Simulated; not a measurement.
# P3C2: from a guess to a relaxed structure, part 2 of 3

Aim: relax a trial structure of P3C2 and see where it ends.

DFT PBE, scalar-relativistic, plane waves, PAW. Earlier steps stand in the parts before.

## (4) Rough relaxation on the coarse mesh

The input, input.yaml:

```yaml
crystal:
  lattice:
    - [4.23420457, 0.0, 0.0]
    - [-2.11710228, 3.66692872, 0.0]
    - [0.0, 0.0, 5.19944977]
  atoms:
    - { symbol: P, position: [0.0, 0.0, 0.74540001] }
    - { symbol: P, position: [0.0, 0.0, 0.25459999] }
    - { symbol: P, position: [0.66666667, 0.33333333, 0.0] }
    - { symbol: C, position: [0.66666667, 0.33333333, 0.5] }
    - { symbol: C, position: [0.33333333, 0.66666667, 0.0] }
basis:
  ecutwfc: 420
kpoints:
  mp_grid: { grid: [6, 6, 4] }
hamiltonian:
  xc: pbe
scf:
  occupations: { method: gaussian, width: 0.1 }
  lower_state_search: "off"
output:
  forces: true
  stress: true
  eigenvalues: true
relax:
  adjacent_minimum: "off"
  f_tol: 0.04
  max_steps: 70
  cell: { stress_tol: 0.4 }
```

Command:

```bash
$ dft run input.yaml --threads 1 --pin off --max-ram 2560MiB --backend cpu --events-out ev --progress --plain --runs-dir out
```

The program printed:

```text
Warning: RAYON_NUM_THREADS=1 ignored (pool sized by the plan → 1); use --threads N
Engine: dft, x86_64-unknown-linux-gnu
Pseudopotentials: kind: paw
Pseudopotential: P, paw, valence charge 5, recommended cutoff 420 eV (normal), P.paw
Pseudopotential: C, paw, valence charge 4, recommended cutoff 420 eV (normal), C.paw
Functional definition: PBE
  parameter kappa = 0.804
  parameter beta = 0.06672455060314922
  exchange = pbe_x(kappa = kappa, mu = beta*pi^2/3)
  correlation = pbe_c(beta = beta)
Crystal: 5 atoms, lattice volume = 80.729 Å³
Basis set: ecut = 420 eV, 1595 PW (Γ), exchange–correlation on 60×60×72 points (8 copies of the dense FFT grid, shifted against one another)
Bands: 17, of which v1, the nominal top of the filled ones, is band 12 counted from 1 (11 counted from 0)
Symmetry: 12 space group operations
Space group: P-6m2 (ITA 187), of the structure as read, at distance tolerance 4.3e-5 Å
k-points: 21 of 144 (time reversal used)
Non-local potential: P, projectors of the file, l = 0: 2, l = 1: 2, l = 2: 2
Non-local potential: C, projectors of the file, l = 0: 2, l = 1: 2, l = 2: 1
PAW form: soft (Blöchl's): semilocal exchange-correlation on the pseudo side does not see the compensation charge
PAW one-centre angular grid: P, 110 points (default); XC on 64 Gauss nodes
PAW one-centre angular grid: C, 110 points (default); XC on 64 Gauss nodes
Initial density: superposition of atomic densities (neutral atoms: chi_scale 0, normalization atom), corrected by the library's trained network
Initial wavefunctions: pseudopotential atomic-orbital guess
Functional: x = pbe(κ = 0.804, μ = 0.2195149727645171), c = pbe(β = 0.06672455060314922)
SCF iter   1: F=—  HF=-2756.724886 eV  |F-HF|=—  |Δ(HF+E_count)|=         —  Δρ=5.04e-3  dr2=1.92e-2  ethr=1.77e-3  ⟨swp⟩=7.7  Hψ=2318  notcnv=0
preconditioner: auto → Kerker (q_TF=auto, 2.213 Å⁻¹)  [metal: Δε(μ)=0.015 eV  Ē_g=7.450 eV  σ=0.100 eV  W_gap=0.08  n_scr=20 (ndim 8)  ℏωp=19.8 eV  f_vac=0.007  D(μ)=2.60/eV (n_scr^D=20)]
SCF iter   2: F=—  HF=-2756.723526 eV  |F-HF|=—  |Δ(HF+E_count)|=   1.36e-3  Δρ=2.64e-3  dr2=5.40e-3  ethr=8.36e-5  ⟨swp⟩=1.7  Hψ=608  notcnv=0
SCF iter   3: F=—  HF=-2756.723389 eV  |F-HF|=—  |Δ(HF+E_count)|=   1.37e-4  Δρ=2.32e-4  dr2=2.48e-5  ethr=2.35e-5  ⟨swp⟩=2.0  Hψ=445  notcnv=0
SCF iter   4: F=—  HF=-2756.723427 eV  |F-HF|=—  |Δ(HF+E_count)|=   3.82e-5  Δρ=4.43e-5  dr2=2.30e-6  ethr=1.08e-7  ⟨swp⟩=2.0  Hψ=597  notcnv=0
SCF iter   5: F=—  HF=-2756.723427 eV  |F-HF|=—  |Δ(HF+E_count)|=   2.94e-7  Δρ=1.44e-5  dr2=3.66e-7  ethr=9.99e-9  ⟨swp⟩=2.5  Hψ=549  notcnv=0
SCF iter   6: F=-2756.723427 eV  HF=-2756.723427 eV  |F-HF|=3.28e-8  |Δ(HF+E_count)|=   4.69e-8  Δρ=4.86e-6  dr2=4.47e-8  ethr=4.35e-10  ⟨swp⟩=8.5  Hψ=1863  notcnv=0
SCF 1 converged in 6 iterations: F = -2756.723427 eV  dr2 = 4.47e-8
relax step   1: F+E_penalty+E_count = -2756.72342710 eV  Δ(F+E_penalty+E_count) = +0.000e0 eV  max|allowed force component| = 1.034e0 eV/Å  Δτ_max = 0.0000 Å  P = -17.826 GPa  Ω = 80.729 Å³  (6 SCF iters, dr2 threshold 1.00e-7 eV, accepted)
Crystal: 5 atoms, lattice volume = 70.085 Å³
Basis set: ecut = 420 eV, 1385 PW (Γ), exchange–correlation on 60×60×72 points (8 copies of the dense FFT grid, shifted against one another)
Initial density: handed on by an earlier stage of this run
Initial wavefunctions: those handed on with the density
iter 1 solved again at ethr=6.64e-4 eV; its pass at ethr=3.10e-3 eV (dr2=1.53e-1 eV) is discarded
SCF iter   1: F=—  HF=-2757.909513 eV  |F-HF|=—  |Δ(HF+E_count)|=         —  Δρ=1.21e-2  dr2=1.53e-1  ethr=6.64e-4  ⟨swp⟩=1.0  Hψ=2684  notcnv=0
preconditioner: auto → Kerker (q_TF=auto, 2.266 Å⁻¹)  [metal: Δε(μ)=0.054 eV  Ē_g=8.164 eV  σ=0.100 eV  W_gap=0.28  n_scr=20 (ndim 8)  ℏωp=21.3 eV  f_vac=0.000  D(μ)=2.03/eV (n_scr^D=20)]
SCF iter   2: F=—  HF=-2757.889465 eV  |F-HF|=—  |Δ(HF+E_count)|=   2.00e-2  Δρ=6.06e-3  dr2=3.94e-2  ethr=6.64e-4  ⟨swp⟩=1.3  Hψ=364  notcnv=0
SCF iter   3: F=—  HF=-2757.882613 eV  |F-HF|=—  |Δ(HF+E_count)|=   6.85e-3  Δρ=9.59e-4  dr2=1.19e-3  ethr=1.71e-4  ⟨swp⟩=2.3  Hψ=487  notcnv=0
SCF iter   4: F=—  HF=-2757.882645 eV  |F-HF|=—  |Δ(HF+E_count)|=   3.23e-5  Δρ=3.11e-4  dr2=1.21e-4  ethr=5.19e-6  ⟨swp⟩=2.4  Hψ=567  notcnv=0
SCF iter   5: F=—  HF=-2757.882728 eV  |F-HF|=—  |Δ(HF+E_count)|=   8.24e-5  Δρ=1.17e-4  dr2=1.45e-5  ethr=5.26e-7  ⟨swp⟩=2.3  Hψ=554  notcnv=0
SCF iter   6: F=—  HF=-2757.882737 eV  |F-HF|=—  |Δ(HF+E_count)|=   9.18e-6  Δρ=2.39e-5  dr2=5.84e-7  ethr=6.31e-8  ⟨swp⟩=2.4  Hψ=564  notcnv=0
SCF iter   7: F=-2757.882738 eV  HF=-2757.882738 eV  |F-HF|=2.88e-8  |Δ(HF+E_count)|=   1.39e-6  Δρ=4.43e-6  dr2=1.42e-8  ethr=2.17e-9  ⟨swp⟩=7.2  Hψ=1809  notcnv=0
SCF 2 converged in 7 iterations: F = -2757.882738 eV  dr2 = 1.42e-8
relax step   2: F+E_penalty+E_count = -2757.88273842 eV  Δ(F+E_penalty+E_count) = -1.159e0 eV  max|allowed force component| = 1.155e0 eV/Å  Δτ_max = 0.0491 Å  P = -12.464 GPa  Ω = 70.085 Å³  energy of the carried Pulay correction = +8.253e-3 eV  (7 SCF iters, dr2 threshold 5.00e-7 eV, accepted)
Crystal: 5 atoms, lattice volume = 60.744 Å³
Basis set: ecut = 420 eV, 1193 PW (Γ), exchange–correlation on 60×60×72 points (8 copies of the dense FFT grid, shifted against one another)
iter 1 solved again at ethr=1.36e-3 eV; its pass at ethr=3.10e-3 eV (dr2=3.12e-1 eV) is discarded
SCF iter   1: F=—  HF=-2758.491548 eV  |F-HF|=—  |Δ(HF+E_count)|=         —  Δρ=2.06e-2  dr2=3.14e-1  ethr=1.36e-3  ⟨swp⟩=1.0  Hψ=2861  notcnv=0
preconditioner: auto → Kerker (q_TF=auto, 2.321 Å⁻¹)  [metal: Δε(μ)=0.070 eV  Ē_g=9.082 eV  σ=0.100 eV  W_gap=0.37  n_scr=20 (ndim 8)  ℏωp=22.8 eV  f_vac=0.000  D(μ)=2.02/eV (n_scr^D=20)]
SCF iter   2: F=—  HF=-2758.434281 eV  |F-HF|=—  |Δ(HF+E_count)|=   5.73e-2  Δρ=1.08e-2  dr2=8.23e-2  ethr=1.36e-3  ⟨swp⟩=1.0  Hψ=358  notcnv=0
SCF iter   3: F=—  HF=-2758.413601 eV  |F-HF|=—  |Δ(HF+E_count)|=   2.07e-2  Δρ=1.24e-3  dr2=1.22e-3  ethr=3.58e-4  ⟨swp⟩=2.4  Hψ=639  notcnv=0
SCF iter   4: F=—  HF=-2758.413662 eV  |F-HF|=—  |Δ(HF+E_count)|=   6.17e-5  Δρ=3.31e-4  dr2=1.36e-4  ethr=5.30e-6  ⟨swp⟩=1.9  Hψ=524  notcnv=0  defer=1
SCF iter   5: F=—  HF=-2758.413700 eV  |F-HF|=—  |Δ(HF+E_count)|=   3.78e-5  Δρ=1.15e-4  dr2=1.49e-5  ethr=5.92e-7  ⟨swp⟩=2.6  Hψ=587  notcnv=0  defer=1
SCF iter   6: F=-2758.413711 eV  HF=-2758.413711 eV  |F-HF|=1.38e-7  |Δ(HF+E_count)|=   1.08e-5  Δρ=1.80e-5  dr2=2.86e-7  ethr=2.17e-9  ⟨swp⟩=5.4  Hψ=2024  notcnv=0
SCF 3 converged in 6 iterations: F = -2758.413711 eV  dr2 = 2.86e-7
relax step   3: F+E_penalty+E_count = -2758.41371105 eV  Δ(F+E_penalty+E_count) = -5.310e-1 eV  max|allowed force component| = 1.713e0 eV/Å  Δτ_max = 0.1402 Å  P = +0.734 GPa  Ω = 60.744 Å³  energy of the carried Pulay correction = +1.652e-2 eV  (6 SCF iters, dr2 threshold 5.00e-7 eV, accepted)
[... from here on, the SCF cycles and remarks between the steps are left out ...]
relax step   4: F+E_penalty+E_count = -2758.66414853 eV  Δ(F+E_penalty+E_count) = -2.504e-1 eV  max|allowed force component| = 6.724e-1 eV/Å  Δτ_max = 0.0358 Å  P = +0.710 GPa  Ω = 59.246 Å³  energy of the carried Pulay correction = +1.795e-2 eV  (6 SCF iters, dr2 threshold 5.00e-7 eV, accepted)
relax step   5: F+E_penalty+E_count = -2759.07105663 eV  Δ(F+E_penalty+E_count) = -4.069e-1 eV  max|allowed force component| = 3.764e-1 eV/Å  Δτ_max = 0.0543 Å  P = +3.655 GPa  Ω = 57.660 Å³  energy of the carried Pulay correction = +1.950e-2 eV  (6 SCF iters, dr2 threshold 5.00e-7 eV, accepted)
relax step   6: F+E_penalty+E_count = -2759.40099176 eV  Δ(F+E_penalty+E_count) = -3.299e-1 eV  max|allowed force component| = 4.904e-1 eV/Å  Δτ_max = 0.0237 Å  P = +4.628 GPa  Ω = 56.821 Å³  energy of the carried Pulay correction = +2.033e-2 eV  (6 SCF iters, dr2 threshold 5.00e-7 eV, accepted)
relax step   7: F+E_penalty+E_count = -2759.66105344 eV  Δ(F+E_penalty+E_count) = -2.601e-1 eV  max|allowed force component| = 2.026e-1 eV/Å  Δτ_max = 0.0026 Å  P = +1.862 GPa  Ω = 57.686 Å³  energy of the carried Pulay correction = +1.947e-2 eV  (6 SCF iters, dr2 threshold 5.00e-7 eV, accepted)
relax step   8: F+E_penalty+E_count = -2760.11569536 eV  Δ(F+E_penalty+E_count) = -4.546e-1 eV  max|allowed force component| = 5.853e-1 eV/Å  Δτ_max = 0.0261 Å  P = +1.134 GPa  Ω = 56.950 Å³  energy of the carried Pulay correction = +2.020e-2 eV  (7 SCF iters, dr2 threshold 5.00e-7 eV, accepted)
relax step   9: F+E_penalty+E_count = -2760.71401917 eV  Δ(F+E_penalty+E_count) = -5.983e-1 eV  max|allowed force component| = 1.040e0 eV/Å  Δτ_max = 0.0392 Å  P = +3.020 GPa  Ω = 55.378 Å³  energy of the carried Pulay correction = +2.179e-2 eV  (7 SCF iters, dr2 threshold 5.00e-7 eV, accepted)
relax step  10: F+E_penalty+E_count = -2761.28422937 eV  Δ(F+E_penalty+E_count) = -5.702e-1 eV  max|allowed force component| = 5.983e-1 eV/Å  Δτ_max = 0.0527 Å  P = +8.510 GPa  Ω = 53.962 Å³  energy of the carried Pulay correction = +2.325e-2 eV  (6 SCF iters, dr2 threshold 5.00e-7 eV, accepted)
relax step  11: F+E_penalty+E_count = -2761.64253280 eV  Δ(F+E_penalty+E_count) = -3.583e-1 eV  max|allowed force component| = 8.938e-2 eV/Å  Δτ_max = 0.0468 Å  P = +5.734 GPa  Ω = 55.271 Å³  energy of the carried Pulay correction = +2.190e-2 eV  (6 SCF iters, dr2 threshold 5.00e-7 eV, accepted)
relax step  12: F+E_penalty+E_count = -2761.93543345 eV  Δ(F+E_penalty+E_count) = -2.929e-1 eV  max|allowed force component| = 3.310e-1 eV/Å  Δτ_max = 0.0170 Å  P = +4.057 GPa  Ω = 55.930 Å³  energy of the carried Pulay correction = +2.123e-2 eV  (6 SCF iters, dr2 threshold 5.00e-7 eV, accepted)
relax step  13: F+E_penalty+E_count = -2762.10410480 eV  Δ(F+E_penalty+E_count) = -1.687e-1 eV  max|allowed force component| = 4.124e-1 eV/Å  Δτ_max = 0.0082 Å  P = +3.609 GPa  Ω = 55.922 Å³  energy of the carried Pulay correction = +2.124e-2 eV  (6 SCF iters, dr2 threshold 5.00e-7 eV, accepted)
relax step  14: F+E_penalty+E_count = -2762.15938183 eV  Δ(F+E_penalty+E_count) = -5.528e-2 eV  max|allowed force component| = 4.803e-1 eV/Å  Δτ_max = 0.0486 Å  P = +3.646 GPa  Ω = 56.936 Å³  energy of the carried Pulay correction = +2.022e-2 eV  (6 SCF iters, dr2 threshold 5.00e-7 eV, accepted)
relax step  15: F+E_penalty+E_count = -2762.17538091 eV  Δ(F+E_penalty+E_count) = -1.600e-2 eV  max|allowed force component| = 5.083e-2 eV/Å  Δτ_max = 0.0125 Å  P = -0.650 GPa  Ω = 57.999 Å³  energy of the carried Pulay correction = +1.917e-2 eV  (6 SCF iters, dr2 threshold 5.00e-7 eV, accepted)
relax step  16: F+E_penalty+E_count = -2762.17607858 eV  Δ(F+E_penalty+E_count) = -6.977e-4 eV  max|allowed force component| = 5.619e-3 eV/Å  Δτ_max = 0.0016 Å  P = +0.017 GPa  Ω = 57.822 Å³  energy of the carried Pulay correction = +1.934e-2 eV  (6 SCF iters, dr2 threshold 5.00e-7 eV, accepted)
relax step  17: F+E_penalty+E_count = -2762.72129739 eV  Δ(F+E_penalty+E_count) = -5.452e-1 eV  max|allowed force component| = 6.171e-2 eV/Å  Δτ_max = 0.0000 Å  P = +5.181 GPa  Ω = 57.822 Å³  stress off target by 1.52e1 GPa  SCF on the basis re-selected at this cell (its energy is not comparable with the rows above)  (7 SCF iters)
relax step  18: F+E_penalty+E_count = -2762.87791561 eV  Δ(F+E_penalty+E_count) = -1.566e-1 eV  max|allowed force component| = 3.119e-2 eV/Å  Δτ_max = 0.0213 Å  P = +3.667 GPa  Ω = 59.352 Å³  energy of the carried Pulay correction = -2.056e-3 eV  (6 SCF iters, dr2 threshold 5.00e-7 eV, accepted)
relax step  19: F+E_penalty+E_count = -2762.97612662 eV  Δ(F+E_penalty+E_count) = -9.821e-2 eV  max|allowed force component| = 1.141e-2 eV/Å  Δτ_max = 0.0205 Å  P = +2.197 GPa  Ω = 61.053 Å³  energy of the carried Pulay correction = -4.246e-3 eV  (6 SCF iters, dr2 threshold 5.00e-7 eV, accepted)
relax step  20: F+E_penalty+E_count = -2763.02991618 eV  Δ(F+E_penalty+E_count) = -5.379e-2 eV  max|allowed force component| = 5.885e-3 eV/Å  Δτ_max = 0.0182 Å  P = +0.838 GPa  Ω = 62.786 Å³  energy of the carried Pulay correction = -6.426e-3 eV  (6 SCF iters, dr2 threshold 5.00e-7 eV, accepted)
relax step  21: F+E_penalty+E_count = -2763.04864026 eV  Δ(F+E_penalty+E_count) = -1.872e-2 eV  max|allowed force component| = 6.214e-3 eV/Å  Δτ_max = 0.0176 Å  P = +0.243 GPa  Ω = 64.331 Å³  energy of the carried Pulay correction = -8.385e-3 eV  (6 SCF iters, dr2 threshold 5.00e-7 eV, accepted)
relax step  22: F+E_penalty+E_count = -2763.08184084 eV  Δ(F+E_penalty+E_count) = -3.320e-2 eV  max|allowed force component| = 1.249e-2 eV/Å  Δτ_max = 0.0000 Å  P = +0.810 GPa  Ω = 64.331 Å³  stress off target by 1.73e0 GPa  SCF on the basis re-selected at this cell (its energy is not comparable with the rows above)  (7 SCF iters)
relax step  23: F+E_penalty+E_count = -2763.09024602 eV  Δ(F+E_penalty+E_count) = -8.405e-3 eV  max|allowed force component| = 1.520e-4 eV/Å  Δτ_max = 0.0187 Å  P = +0.011 GPa  Ω = 66.134 Å³  energy of the carried Pulay correction = -2.249e-3 eV  (6 SCF iters, dr2 threshold 5.00e-7 eV, accepted)
iter 1 solved again at ethr=1.18e-6 eV; its pass at ethr=3.10e-3 eV (dr2=2.72e-4 eV) is discarded
SCF iter   1: F=—  HF=-2763.092761 eV  |F-HF|=—  |Δ(HF+E_count)|=         —  Δρ=1.19e-4  dr2=1.39e-6  ethr=1.18e-6  ⟨swp⟩=3.2  Hψ=3296  notcnv=0
preconditioner: auto → none  [metal: Δε(μ)=0.023 eV  Ē_g=10.494 eV  σ=0.100 eV  W_gap=0.13  n_scr=6 (ndim 8)  ℏωp=21.9 eV  f_vac=0.000  D(μ)=3.17/eV (n_scr^D=38)]
SCF iter   2: F=—  HF=-2763.092806 eV  |F-HF|=—  |Δ(HF+E_count)|=   4.57e-5  Δρ=5.97e-5  dr2=3.09e-7  ethr=6.05e-9  ⟨swp⟩=2.4  Hψ=618  notcnv=0
SCF iter   3: F=—  HF=-2763.092808 eV  |F-HF|=—  |Δ(HF+E_count)|=   1.65e-6  Δρ=1.10e-5  dr2=3.13e-7  ethr=1.34e-9  ⟨swp⟩=2.0  Hψ=591  notcnv=0
SCF iter   4: F=—  HF=-2763.092808 eV  |F-HF|=—  |Δ(HF+E_count)|=   1.75e-8  Δρ=4.18e-6  dr2=2.86e-8  ethr=1.34e-9  ⟨swp⟩=1.0  Hψ=357  notcnv=0
iter 5 did not close the SCF: its close was put off for the readings that it lacked (scf_convergence_deferred on its scf_iter line)
SCF iter   5: F=-2763.092808 eV  HF=-2763.092808 eV  |F-HF|=1.40e-10  |Δ(HF+E_count)|=   5.52e-9  Δρ=9.64e-7  dr2=4.04e-10  ethr=1.24e-10  ⟨swp⟩=1.1  Hψ=361  notcnv=0
SCF iter   6: F=-2763.092808 eV  HF=-2763.092808 eV  |F-HF|=2.86e-11  |Δ(HF+E_count)|=  2.78e-10  Δρ=2.86e-7  dr2=1.77e-11  ethr=1.76e-12  ⟨swp⟩=3.8  Hψ=1606  notcnv=0
SCF 24 converged in 6 iterations: F = -2763.092808 eV  dr2 = 1.77e-11
relax step  24: F+E_penalty+E_count = -2763.09280787 eV  Δ(F+E_penalty+E_count) = -2.562e-3 eV  max|allowed force component| = 4.575e-4 eV/Å  Δτ_max = 0.0000 Å  P = +0.021 GPa  Ω = 66.134 Å³  stress off target by 2.79e-1 GPa  SCF on the basis re-selected at this cell (its energy is not comparable with the rows above)  (6 SCF iters)
basis re-selected at this cell: Δ(F+E_penalty+E_count) = -2.562e-3 eV, ΔP = +0.010 GPa vs the last step (what re-selecting the basis moved, of the pressure what is left beyond the Pulay correction that the steps carried, after the strain that the cell walked since its last selection, with what the two solves' SCF thresholds leave and, on support functions, any second-order correction that the steps lacked; it is no measure of the basis error at this ecutwfc). This SCF's stress stands 2.79e-1 GPa from its target on what of the cell is left free (relax.cell.stress_tol is 4.00e-1 GPa) and its largest allowed force component is 4.58e-4 eV/Å (relax.f_tol is 4.00e-2 eV/Å): within both
SCF converged after 6 iterations
Free energy (F): -2763.092808 eV
Harris-Foulkes:  -2763.092808 eV  (|F-HF|=2.86e-11)
Internal energy: -2763.076955 eV  (E = F + TS)
E sigma→0 (E₀):  -2763.084881 eV
Entropy (-TS):   -0.015853 eV (-3.171 meV/atom)
Fermi energy:    9.497436 eV
--- Per-component energies (eV) ---
  E_band       = 32.654816
  E_kinetic    = 390.145296
  E_local      = -461.117276  (includes V_loc(G=0)·N_el)
  E_nonlocal   = 153.653434
  E_hartree    = 142.726837
  E_xc         = -280.013946
  E_vxc        = -300.898624  (∫ρ·V_xc dr)
  E_paw        = -1905.266126  (= ΣΔE_a)
  E_vpaw       = -34.581731  (= ΣTr[D̂ρ^β])
  E_aug_tail   = 0.000026  (compensation charges beyond the density's cutoff)
  E_ewald      = -803.205198
  E_smearing   = -0.015853  (= −TS)
  E_closure    = 0.000000  (closes the sum)
  Σ components = -2763.092808   (vs F -2763.092808, Δ=0.00e0)
--- Forces (eV/Å), atoms counted from 1 ---
  atom   1  P      0.00000000    -0.00000000    -0.00045751
  atom   2  P      0.00000000    -0.00000000     0.00045751
  atom   3  P      0.00000000     0.00000000     0.00000000
  atom   4  C     -0.00000000    -0.00000000    -0.00000000
  atom   5  C     -0.00000000    -0.00000000     0.00000000
  max |Σ_I F_I| component: 1.18e-15 eV/Å
--- Stress (GPa, compression-positive) ---
       -0.107497      -0.000000       0.000000
       -0.000000      -0.107497      -0.000000
        0.000000      -0.000000       0.278989
  P = ⅓ Tr σ = 0.0213 GPa (0.213 kbar)
--- Band table (eV; the first three rows and the last of 21) ---
  k-point 0: bands = ["-9.7817", "-8.4727", "-3.8839", "1.6115", "1.7302", "3.7805", "3.7805", "7.2028", "7.4688", "7.4688", "10.9094", "11.8999", "12.4624", "12.4624", "13.2471", "13.2471", "13.3600"]
  k-point 1: bands = ["-9.7796", "-8.4785", "-3.8530", "0.8825", "2.6684", "3.7804", "3.7804", "6.7156", "7.4687", "7.4687", "11.2141", "11.8791", "12.4564", "12.4564", "13.2347", "13.2347", "13.3818"]
  k-point 2: bands = ["-9.7774", "-8.4843", "-3.8212", "0.5834", "3.2478", "3.7804", "3.7804", "6.1974", "7.4687", "7.4687", "11.4947", "11.8348", "12.4505", "12.4505", "13.2255", "13.2255", "13.4004"]
  k-point 20: bands = ["-4.9502", "-3.9441", "-2.9574", "-2.8834", "-1.2462", "1.2847", "1.4938", "2.7496", "5.8446", "5.8558", "6.3812", "7.4209", "10.6373", "10.9690", "11.4855", "12.7302", "14.3029"]
--- Relaxed structure (21 steps of the walk, 21 accepted, 3 SCFs on fresh bases) ---
  F+E_penalty+E_count = -2763.09280787 eV   max|allowed force component| = 4.575e-4 eV/Å   (the final SCF, on the basis selected at the relaxed cell)
  cell:  # Å, volume = 66.1341 Å³
    - [2.935606418044244, -2.001406735000764e-9, -3.115065721631891e-17]
    - [-1.467803207288853, 2.5423097345396606, 1.5575328589767182e-17]
    - [-3.8251878215848365e-17, -1.5446474901242063e-34, 8.861334973676275]
  atoms:
    - { symbol: P, position: [2.0108670266404994e-17, -3.7007434117859876e-17, 0.6421910981267772] }
    - { symbol: P, position: [1.5418466347892075e-17, -3.700743412155219e-17, 0.35780890187322256] }
    - { symbol: P, position: [0.666666666666667, 0.3333333333333335, -1.334543886536537e-19] }
    - { symbol: C, position: [0.666666666666667, 0.3333333333333335, 0.5] }
    - { symbol: C, position: [0.3333333333333335, 0.6666666666666669, -1.3345438865365222e-19] }
```

Wall time 2.5 min (1 thread of Intel Xeon at 2.50GHz (Skylake/Cascade Lake), shared host); peak memory 0.38 GiB.

The steps of the relaxation:

```csv
step,energy from step 1 (eV/cell),largest force component (eV/Å),pressure (GPa),volume (Å³)
1,0.0000,1.0344,-17.83,80.73
2,-1.1593,1.1550,-12.46,70.09
3,-1.6903,1.7129,0.73,60.74
4,-1.9407,0.6724,0.71,59.25
5,-2.3476,0.3764,3.65,57.66
6,-2.6776,0.4904,4.63,56.82
7,-2.9376,0.2026,1.86,57.69
8,-3.3923,0.5853,1.13,56.95
9,-3.9906,1.0404,3.02,55.38
10,-4.5608,0.5983,8.51,53.96
11,-4.9191,0.0894,5.73,55.27
12,-5.2120,0.3310,4.06,55.93
13,-5.3807,0.4124,3.61,55.92
14,-5.4360,0.4803,3.65,56.94
15,-5.4520,0.0508,-0.65,58.00
16,-5.4527,0.0056,0.02,57.82
17,-5.9979,0.0617,5.18,57.82
18,-6.1545,0.0312,3.67,59.35
19,-6.2527,0.0114,2.20,61.05
20,-6.3065,0.0059,0.84,62.79
21,-6.3252,0.0062,0.24,64.33
22,-6.3584,0.0125,0.81,64.33
23,-6.3668,0.0002,0.01,66.13
24,-6.3694,0.0005,0.02,66.13
```

Step 1 is the start. Steps 17, 22, 24 each repeat the geometry before them on a plane-wave basis chosen anew, so the energy can jump there without any move.

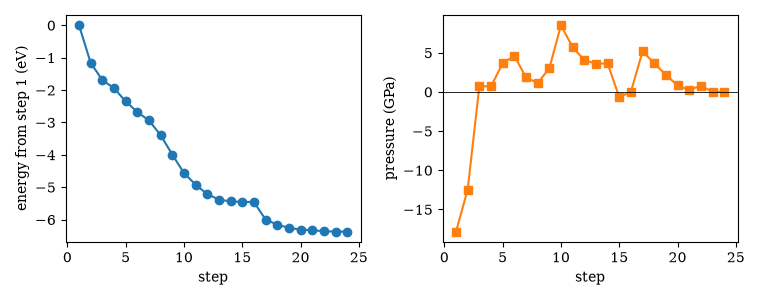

Energy and pressure along the relaxation.

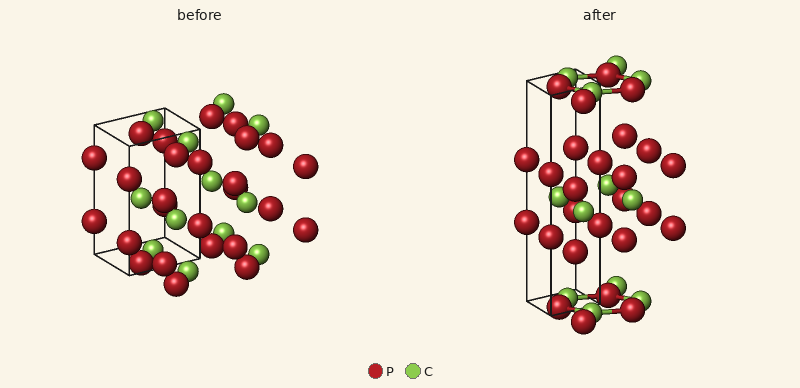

The structure before (left) and after (right) the relaxation, drawn at the same scale.

|  | before | after | change |
| --- | --- | --- | --- |
| a (Å) | 4.234 | 2.936 | -30.7 % |
| b (Å) | 4.234 | 2.936 | -30.7 % |
| c (Å) | 5.199 | 8.861 | +70.4 % |
| volume (Å³/atom) | 16.15 | 13.23 | -18.1 % |
| shortest distance (Å) | 2.445 | 1.695 | -30.7 % |
| space group (0.01 Å) | P-6m2 | P-6m2 | same |

The run keeps the 12 symmetry operations of the start, so it could not have lowered the symmetry.

[end of part 2 of 3]
